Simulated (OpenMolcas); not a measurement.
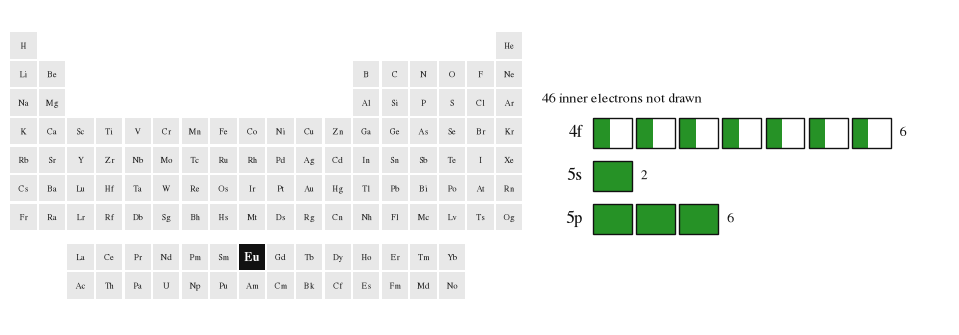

Left, the place of europium in the periodic table; right, the outer shells of the leading configuration of the lowest level: a box for each of the 2l + 1 orbitals, shaded by the share of the shell that is filled, with the electron count at the right.

## Eu³⁺: multiconfigurational calculation (part 1 of 2)

System: Eu³⁺, among 6 point charges of −1.5 e at 2.24 Å, octahedron (Oh), whose field is part of the energies.
Method: state-averaged CASSCF, active space 6 electrons in the shell 4f, basis ANO-RCC-VDZP, DKH2 scalar Hamiltonian, spin-orbit coupling by RASSI with atomic mean-field integrals (OpenMolcas).

### Key numbers

```tsv
quantity	value
outcome	converged
energy of the lowest spin-free term	−10839.91044 hartree
energy of the lowest spin-orbit level	−10839.92703 hartree
largest spread among components of a term	0.0 cm⁻¹
hardware	1 thread of Arm Neoverse V1, 24 GiB of memory available, shared host
wall time	62 s
```

### Remarks

Without dynamic correlation the splittings between terms come out too large, often by 20 to 50 %. Limits: high states of lower spin left out of the spin-orbit mixing; point charges have no covalency; spin-free states above about 45,000 cm⁻¹ are left out of the spin-orbit step.

### Input file
```
&GATEWAY
Coord
1

Eu 0.0 0.0 0.0
Basis=ANO-RCC-VDZP
Group=XYZ
NoMove
AngMom=0.0 0.0 0.0
AMFI
XField
3 Angstrom 0
2.240000 0.000000 0.000000 -1.500000
0.000000 2.240000 0.000000 -1.500000
0.000000 0.000000 2.240000 -1.500000
&SEWARD
&RASSCF
FileOrb=start.orb
Symmetry=1
Spin=7
nActEl=6 0 0
Inactive=15 12
Ras2=0 7
CIRoot=7 7 1
SDav=7
CIMx=300
Iter=120 100
PrWF=0.3
OrbListing=Nothing
MaxOrb=0
>>> COPY $Project.JobIph JOB001
&RASSCF
FileOrb=start.orb
Symmetry=1
Spin=5
nActEl=6 0 0
Inactive=15 12
Ras2=0 7
CIRoot=140 140 1
SDav=140
CIMx=300
Iter=120 100
PrWF=0.3
OrbListing=Nothing
MaxOrb=0
CIOnly
>>> COPY $Project.JobIph JOB002
&RASSCF
FileOrb=start.orb
Symmetry=1
Spin=3
nActEl=6 0 0
Inactive=15 12
Ras2=0 7
CIRoot=162 162 1
SDav=588
CIMx=300
Iter=120 100
PrWF=0.3
OrbListing=Nothing
MaxOrb=0
CIOnly
>>> COPY $Project.JobIph JOB003
&RASSI
NrOfJobIphs=2 7 77
1 2 3 4 5 6 7
1 2 3 4 5 6 7 8 9 10 11 12 13 14 15 16 17 18 19 20 21 22 23 24 25 26 27
28 29 30 31 32 33 34 35 36 37 38 39 40 41 42 43 44 45 46 47 48 49 50 51
52 53 54 55 56 57 58 59 60 61 62 63 64 65 66 67 68 69 70 71 72 73 74 75
76 77
IphNames
JOB001
JOB002
EJob
SpinOrbit
DIPRint=1.0
SOCoupling=1000.0
Subsets=2
Property=9
'ANGMOM' 1 'ANGMOM' 2 'ANGMOM' 3 'MLTPL  1' 1 'MLTPL  1' 2 'MLTPL  1' 3
'AMFI' 1 'AMFI' 2 'AMFI' 3
SOProperty=3
'ANGMOM' 1 'ANGMOM' 2 'ANGMOM' 3
```

The file start.orb holds starting orbitals from an earlier step. A driver script formed the levels outside the program, from RASSI's spin-orbit matrix and the active-space energies, averaged over the components of each term or state.

Run as:
```bash
OMP_NUM_THREADS=1 MOLCAS_MEM=2252 MOLCAS_PROJECT=a pymolcas a.inp > a.log  # once for each step of the input, in one work folder
```

### The program's output (extracts)
```
--- SEWARD ---
Basis set label: EU.ANO-RCC...7S6P4D2F1G.

      Electronic valence basis set:
      ------------------
      Associated Effective Charge  63.000000 au
      Associated Actual Charge     63.000000 au
      Nuclear Model: Point charge

      Shell  nPrim  nBasis  Cartesian Spherical Contaminant
         s      25       7        X
         p      22       6        X
         d      15       4                 X
         f      11       2                 X
         g       4       1                 X
                  Relativistic Douglas-Kroll-Hess integrals:
                    - DKH order of Hamiltonian: 2
                    - DKH order of Properties : 0
                  Atomic mean-field integrals
--- RASSCF ---
Wave function specifications:
      -----------------------------

      Number of closed shell electrons          54
      Number of electrons in active shells       6
      Max number of holes in RAS1 space          0
      Max nr of electrons in RAS3 space          0
      Number of inactive orbitals               27
      Number of active orbitals                  7
      Number of secondary orbitals              34
      Spin quantum number                      3.0
      State symmetry                             1
Orbital specifications:
      -----------------------

      Symmetry species                           1   2
                                                ag  au
      Frozen orbitals                            0   0
      Inactive orbitals                         15  12
      Active orbitals                            0   7
      RAS1 orbitals                              0   0
      RAS2 orbitals                              0   7
      RAS3 orbitals                              0   0
      Secondary orbitals                        21  13
      Deleted orbitals                           0   0
      Number of basis functions                 36  32
      Number of CSFs                             7
      Number of root(s) required                 7
      Iter CI   SX   CI       RASSCF       Energy    max ROT     max BLB   max BLB  Level Ln srch  Step   QN
          iter iter root      energy       change     param      element    value   shift minimum  type update
 Nr of preliminary CI iterations:   1
      Total energies have been shifted. Add               -10000.00 au
        1   1    8    0  -839.74787870    0.00E+00  -9.55E-02   10  23 2 -3.03E-01*  0.00   0.00    SX    NO
        2   1    9    0  -839.85551087   -1.08E-01*  7.21E-02   13  26 1 -1.50E-01*  0.34   0.00    SX    NO
        3   1    8    0  -839.88942330   -3.39E-02*  4.68E-02    9  25 2  9.94E-02*  0.06   0.00    SX    NO
        4   1    9    0  -839.89711182   -7.69E-03*  3.60E-02   12  25 2  6.78E-02*  0.25   0.00    SX    NO
        5   1    8    0  -839.90325808   -6.15E-03* -1.36E-02    9  25 2  5.06E-02*  0.11   0.59    LS   YES
        6   1    7    0  -839.90918942   -5.93E-03* -2.49E-03    7  23 2  5.76E-03*  0.16   1.08    QN   YES
        7   1    7    0  -839.90922822   -3.88E-05* -1.47E-03   16  22 2  5.50E-04*  0.16   0.93    QN   YES
        8   1    7    0  -839.90922947   -1.25E-06*  5.13E-04    8  24 2 -4.58E-04*  0.17   0.62    QN   YES
        9   1    5    0  -839.90923028   -8.16E-07*  1.01E-05   12  22 2  1.64E-05   0.17   1.01    QN   YES
       10   1    4    0  -839.90923028   -1.30E-09  -4.06E-06   12  16 2  4.18E-06   0.17   1.32    QN   YES
      Convergence after 10 iterations
       11   1    4    0  -839.90923028   -8.37E-11  -4.06E-06   12  25 2 -2.30E-07   0.17   1.32    QN   YES
      Natural orbitals and occupation numbers for root  1
      sym 2:   1.000000   1.000000   1.000000  -0.000000   1.000000   1.000000   1.000000
      Natural orbitals and occupation numbers for root  2
      sym 2:   0.000000   1.000000   1.000000   1.000000   1.000000   1.000000   1.000000
      Natural orbitals and occupation numbers for root  3
      sym 2:   1.000000   1.000000   1.000000   0.000000   1.000000   1.000000   1.000000
::    RASSCF root number  1 Total energy: -10839.91044109
::    RASSCF root number  2 Total energy: -10839.91044109
::    RASSCF root number  3 Total energy: -10839.91044109
::    RASSCF root number  4 Total energy: -10839.90872137
::    RASSCF root number  5 Total energy: -10839.90872137
::    RASSCF root number  6 Total energy: -10839.90872137
::    RASSCF root number  7 Total energy: -10839.90712461
--- RASSCF ---
Wave function specifications:
      -----------------------------

      Number of closed shell electrons          54
      Number of electrons in active shells       6
      Max number of holes in RAS1 space          0
      Max nr of electrons in RAS3 space          0
      Number of inactive orbitals               27
      Number of active orbitals                  7
      Number of secondary orbitals              34
      Spin quantum number                      2.0
      State symmetry                             1
Orbital specifications:
      -----------------------

      Symmetry species                           1   2
                                                ag  au
      Frozen orbitals                            0   0
      Inactive orbitals                         15  12
      Active orbitals                            0   7
      RAS1 orbitals                              0   0
      RAS2 orbitals                              0   7
      RAS3 orbitals                              0   0
      Secondary orbitals                        21  13
      Deleted orbitals                           0   0
      Number of basis functions                 36  32
      Number of CSFs                           140
      Number of root(s) required               140
      Iter CI   SX   CI       RASSCF       Energy    max ROT     max BLB   max BLB  Level Ln srch  Step   QN
          iter iter root      energy       change     param      element    value   shift minimum  type update
 Nr of preliminary CI iterations:   1
        1   1    0    0-10839.68570566    0.00E+00   0.00E+00   14  27 2 -1.75E-02*  0.00   0.00    SX    NO
      Natural orbitals and occupation numbers for root  1
      sym 2:   0.899418   0.921760   0.788517   0.765161   0.810085   0.928766   0.886294
      Natural orbitals and occupation numbers for root  2
      sym 2:   0.764812   0.919846   0.927926   0.788305   0.901694   0.809972   0.887446
      Natural orbitals and occupation numbers for root  3
      sym 2:   0.763854   0.897930   0.908867   0.764067   0.919510   0.910004   0.835768
::    RASSCF root number  1 Total energy: -10839.79876200
::    RASSCF root number  2 Total energy: -10839.79876200
::    RASSCF root number  3 Total energy: -10839.79876200
::    RASSCF root number  4 Total energy: -10839.79826573
::    RASSCF root number  5 Total energy: -10839.79826573
::    RASSCF root number  6 Total energy: -10839.78404518
::    RASSCF root number  7 Total energy: -10839.78404518
::    RASSCF root number  8 Total energy: -10839.78404518
::    RASSCF root number  9 Total energy: -10839.78387855
::    RASSCF root number 10 Total energy: -10839.78387855
::    RASSCF root number 11 Total energy: -10839.78339056
::    RASSCF root number 12 Total energy: -10839.78339056
::    RASSCF root number 13 Total energy: -10839.78339056
::    RASSCF root number 14 Total energy: -10839.78267221
::    RASSCF root number 15 Total energy: -10839.78267221
::    RASSCF root number 16 Total energy: -10839.78267221
::    RASSCF root number 17 Total energy: -10839.78118844
::    RASSCF root number 18 Total energy: -10839.78118844
::    RASSCF root number 19 Total energy: -10839.78111243
::    RASSCF root number 20 Total energy: -10839.78111243
::    RASSCF root number 21 Total energy: -10839.78111243
::    RASSCF root number 22 Total energy: -10839.78098695
::    RASSCF root number 23 Total energy: -10839.77745657
::    RASSCF root number 24 Total energy: -10839.77717831
::    RASSCF root number 25 Total energy: -10839.77717831
::    RASSCF root number 26 Total energy: -10839.77717831
::    RASSCF root number 27 Total energy: -10839.77695707
::    RASSCF root number 28 Total energy: -10839.77695707
::    RASSCF root number 29 Total energy: -10839.77602673
::    RASSCF root number 30 Total energy: -10839.77602673
--- RASSCF ---
Wave function specifications:
      -----------------------------

      Number of closed shell electrons          54
      Number of electrons in active shells       6
      Max number of holes in RAS1 space          0
      Max nr of electrons in RAS3 space          0
      Number of inactive orbitals               27
      Number of active orbitals                  7
      Number of secondary orbitals              34
      Spin quantum number                      1.0
      State symmetry                             1
Orbital specifications:
      -----------------------

      Symmetry species                           1   2
                                                ag  au
      Frozen orbitals                            0   0
      Inactive orbitals                         15  12
      Active orbitals                            0   7
      RAS1 orbitals                              0   0
      RAS2 orbitals                              0   7
      RAS3 orbitals                              0   0
      Secondary orbitals                        21  13
      Deleted orbitals                           0   0
      Number of basis functions                 36  32
      Number of CSFs                           588
      Number of root(s) required               162
      Iter CI   SX   CI       RASSCF       Energy    max ROT     max BLB   max BLB  Level Ln srch  Step   QN
          iter iter root      energy       change     param      element    value   shift minimum  type update
 Nr of preliminary CI iterations:   1
        1   1    0    0-10839.67817662    0.00E+00   0.00E+00   14  27 2 -1.96E-02*  0.00   0.00    SX    NO
      Natural orbitals and occupation numbers for root  1
      sym 2:   0.836330   0.857533   0.878536   0.836417   0.834999   0.877230   0.878956
      Natural orbitals and occupation numbers for root  2
      sym 2:   0.836089   0.874384   0.881773   0.835528   0.859739   0.878140   0.834345
      Natural orbitals and occupation numbers for root  3
      sym 2:   0.836055   0.874369   0.881677   0.835491   0.834452   0.878262   0.859695
::    RASSCF root number  1 Total energy: -10839.70505833
::    RASSCF root number  2 Total energy: -10839.70505833
::    RASSCF root number  3 Total energy: -10839.70505833
::    RASSCF root number  4 Total energy: -10839.69998123
::    RASSCF root number  5 Total energy: -10839.69998123
::    RASSCF root number  6 Total energy: -10839.69998123
::    RASSCF root number  7 Total energy: -10839.69995498
::    RASSCF root number  8 Total energy: -10839.69995498
::    RASSCF root number  9 Total energy: -10839.69995498
::    RASSCF root number 10 Total energy: -10839.69990959
::    RASSCF root number 11 Total energy: -10839.69981756
::    RASSCF root number 12 Total energy: -10839.69981756
::    RASSCF root number 13 Total energy: -10839.69981756
::    RASSCF root number 14 Total energy: -10839.69981522
::    RASSCF root number 15 Total energy: -10839.69981522
::    RASSCF root number 16 Total energy: -10839.69980838
::    RASSCF root number 17 Total energy: -10839.69980838
::    RASSCF root number 18 Total energy: -10839.69980838
::    RASSCF root number 19 Total energy: -10839.69943831
::    RASSCF root number 20 Total energy: -10839.69943831
::    RASSCF root number 21 Total energy: -10839.69943831
::    RASSCF root number 22 Total energy: -10839.69937561
::    RASSCF root number 23 Total energy: -10839.69937561
::    RASSCF root number 24 Total energy: -10839.69932883
::    RASSCF root number 25 Total energy: -10839.69932883
::    RASSCF root number 26 Total energy: -10839.69932883
::    RASSCF root number 27 Total energy: -10839.69598007
::    RASSCF root number 28 Total energy: -10839.69587885
::    RASSCF root number 29 Total energy: -10839.69587885
::    RASSCF root number 30 Total energy: -10839.69587885
```

(Continued in part 2.)
